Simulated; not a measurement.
# Si(OH)4 (SiH₄O₄): reading failed and doubtful runs

Aim: try 2 inputs for Si(OH)4 (SiH₄O₄) as typed, read how each ends, and find what has to change.

Computed with an electronic-structure code, Gaussian basis. Level: the settings change from run to run.

### Step 1. The molecule

The structure was relaxed beforehand with PBE-D4/def2-SVP.

9 atoms, charge 0, spin multiplicity 1.

Atoms are counted from 1 here; the program's logs count them from 0.

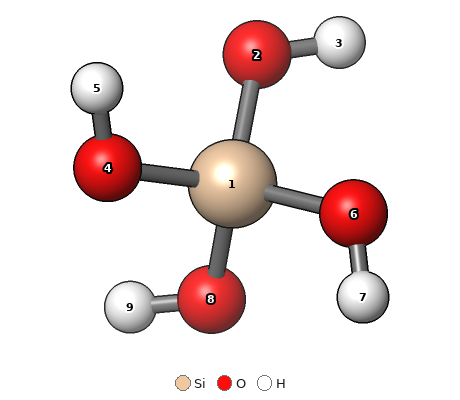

The geometry (silicon light orange, oxygen red, hydrogen white); atoms are numbered from 1 in the order of the file.

Coordinates:

```xyz
9
charge 0, multiplicity 1
Si   -0.0001    0.0000    0.0000
O     0.0094    0.0924    1.6630
H    -0.8135    0.4578    2.0328
O     1.5983   -0.0417   -0.4667
H     2.1825    0.4765    0.1143
O    -0.8988    1.2996   -0.5269
H    -1.2611    1.1793   -1.4223
O    -0.7092   -1.3503   -0.6696
H    -0.1076   -2.1135   -0.7247
```

### Step 2. Attempt 1

in.yaml

```yaml
crystal:
  periodic: [false, false, false]
  atoms:
    - {symbol: Si, position_ang: [-0.000052, -0.000015, -0.000048]}
    - {symbol: O, position_ang: [0.009435, 0.092420, 1.662983]}
    - {symbol: H, position_ang: [-0.813482, 0.457758, 2.032792]}
    - {symbol: O, position_ang: [1.598325, -0.041740, -0.466650]}
    - {symbol: H, position_ang: [2.182517, 0.476533, 0.114336]}
    - {symbol: O, position_ang: [-0.898822, 1.299570, -0.526919]}
    - {symbol: H, position_ang: [-1.261126, 1.179280, -1.422259]}
    - {symbol: O, position_ang: [-0.709163, -1.350279, -0.669558]}
    - {symbol: H, position_ang: [-0.107642, -2.113517, -0.724665]}
basis:
  gaussian: {orbitals: pcseg-2, point_charges: [{charge: 1.00, position_ang: [6.722, 0.665, -0.785]}]}
magnetization: {spin_polarized: true, initial_magnetization: 6}
hamiltonian: {xc: {name: B97}}
scf: {omitted_lower_state_checks: [starts]}
output: {forces: true}
```

On the command line:

```console
> dft run in.yaml --threads 4 --pin off --events-out ev --progress --plain --max-ram 3916MiB
```

The log of the run (excerpt; [...] marks lines left out):

```text
Functional definition: B97
  name "B97"
  cite "Becke, J. Chem. Phys. 107, 8554 (1997) doi:10.1063/1.475007"
[...]
      + integral(e_c_pw_opposite_spin*poly(b97_u_opposite, cos0, cos1, cos2))
[...]
1107 factors; their error is unknown
[...]
mean field -16112.34320252 eV, -592.1176913540 hartree, gradient 1.2e-5 eV, S^2 12.014317; 0 other end points of the search recorded, 0 dependent functions left out
[...]
reference -16112.34326037 eV, -592.1176934800 hartree; 28, 22 occupied and 182, 188 virtual orbitals, 1107 factors
Total energy: -16112.34326037 eV, -592.1176934800 hartree
Atom 0 at    -0.000052    -0.000015    -0.000048 Å, force    -0.210094    -1.107163     1.107289 eV/Å
Atom 1 at     0.009435     0.092420     1.662983 Å, force     1.058902     0.093114     1.761077 eV/Å
Atom 2 at    -0.813482     0.457758     2.032792 Å, force    -1.112754     0.409211     0.803201 eV/Å
Atom 3 at     1.598325    -0.041740    -0.466650 Å, force     0.316608    -3.008114    -3.918915 eV/Å
Atom 4 at     2.182517     0.476533     0.114336 Å, force     4.016758     2.866502     2.930714 eV/Å
Atom 5 at    -0.898822     1.299570    -0.526919 Å, force    -0.673782     3.801520     3.544009 eV/Å
Atom 6 at    -1.261126     1.179280    -1.422259 Å, force    -1.947614    -0.300062    -4.831637 eV/Å
Atom 7 at    -0.709163    -1.350279    -0.669558 Å, force    -2.814889    -0.308250    -1.341232 eV/Å
Atom 8 at    -0.107642    -2.113517    -0.724665 Å, force     1.555439    -2.468023    -0.124846 eV/Å
Dipole moment:    -1.041723    -0.251283     0.262119 e Å
Checks for a lower state left out: starts
```

Wall time 29 s (4 threads of Arm Neoverse V1, shared host); peak memory 0.95 GiB.

**Diagnosis.** It ended without an error, which proves nothing about the input. The spin is set far too high for this molecule. It asks for 6 unpaired electrons; the ground state has 0. Its energy belongs to an excited spin state, not the ground state. To mend it, set initial_magnetization back to that of the ground state, and remove the point charge.

### Step 3. Attempt 2

in.yaml

```yaml
crystal:
  periodic: [false, false, false]
  atoms:
    - {symbol: Si, position_ang: [-0.023697, -0.055863, -0.006777]}
    - {symbol: O, position_ang: [0.068529, 0.175891, 3.182547]}
    - {symbol: H, position_ang: [-1.470155, 0.920143, 3.828387]}
    - {symbol: O, position_ang: [3.054918, 0.026165, -0.828684]}
    - {symbol: H, position_ang: [4.056522, 0.883220, 0.155308]}
    - {symbol: O, position_ang: [-1.713682, 2.505739, -0.930958]}
    - {symbol: H, position_ang: [-2.339937, 2.329160, -2.684206]}
    - {symbol: O, position_ang: [-1.343449, -2.550737, -1.261452]}
    - {symbol: H, position_ang: [-0.169152, -4.038756, -1.479848]}
basis:
  gaussian: {orbitals: def2-TZVP, final_grid: {core_spheres: 5, valence_spheres: 4, degree: 11}}
hamiltonian: {xc: {name: SPW92}}
scf: {omitted_lower_state_checks: [starts]}
output: {forces: true}
```

Launched as before.

The log of the run (excerpt; [...] marks lines left out):

```text
Functional definition: SPW92
  name "SPW92"
  cite "Dirac, Proc. Camb. Phil. Soc. 26, 376 (1930) doi:10.1017/S0305004100016108"
  cite "Slater, Phys. Rev. 81, 385 (1951) doi:10.1103/PhysRev.81.385"
  cite "Perdew & Wang, Phys. Rev. B 45, 13244 (1992) doi:10.1103/PhysRevB.45.13244"
[...]
1032 factors; their error is unknown
[...]
mean field -16015.95607934 eV, -588.5755299110 hartree, gradient 1.9e-5 eV, S^2 0.000000; 0 other end points of the search recorded, 0 dependent functions left out
[...]
reference -16015.95611378 eV, -588.5755311764 hartree; 25, 25 occupied and 160, 160 virtual orbitals, 1032 factors
Total energy: -16015.95611378 eV, -588.5755311764 hartree
Atom 0 at    -0.023697    -0.055863    -0.006777 Å, force    -0.003935    -0.005537     0.008249 eV/Å
Atom 1 at     0.068529     0.175891     3.182547 Å, force    -3.421237     1.560758     0.305488 eV/Å
Atom 2 at    -1.470155     0.920143     3.828387 Å, force     3.446135    -1.683294    -1.582308 eV/Å
Atom 3 at     3.054918     0.026165    -0.828684 Å, force     1.824275     2.365803     3.041709 eV/Å
Atom 4 at     4.056522     0.883220     0.155308 Å, force    -3.073739    -2.474032    -2.786358 eV/Å
Atom 5 at    -1.713682     2.505739    -0.930958 Å, force    -0.707486    -1.256351    -3.280711 eV/Å
Atom 6 at    -2.339937     2.329160    -2.684206 Å, force     1.375880     0.263902     3.710081 eV/Å
Atom 7 at    -1.343449    -2.550737    -1.261452 Å, force     2.777488    -1.791915     0.101504 eV/Å
Atom 8 at    -0.169152    -4.038756    -1.479848 Å, force    -2.217382     3.020664     0.482348 eV/Å
Dipole moment:    -0.001801    -0.040164    -0.063599 e Å
Checks for a lower state left out: starts
```

It took 1.3 s on 4 threads of Arm Neoverse V1, shared host.

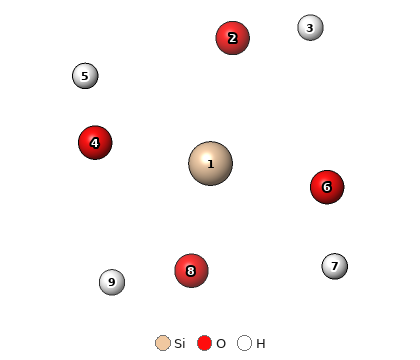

The geometry of this input.

Diagnosis: It ended without an error, which proves nothing about the input. The coordinates are in bohr but typed as ångström. The shortest distance is 1.64 Å (O4–H5), against 0.97 Å in the relaxed molecule. Its energy is no property of the relaxed molecule. Fix: take the coordinates from the file in ångström.

### Step 4. How the tries ended

| attempt | level | ended | cause | time |
| --- | --- | --- | --- | --- |
| 1 | B97/pcseg-2 | converged | the spin is set far too high for this molecule | 29 s |
| 2 | SPW92/def2-TZVP | converged | the coordinates are in bohr but typed as ångström | 1.3 s |

In words: 2 converged. The dangerous case is the input that converges on a wrong geometry, charge, spin, basis or grid: often only a look at the input shows it.
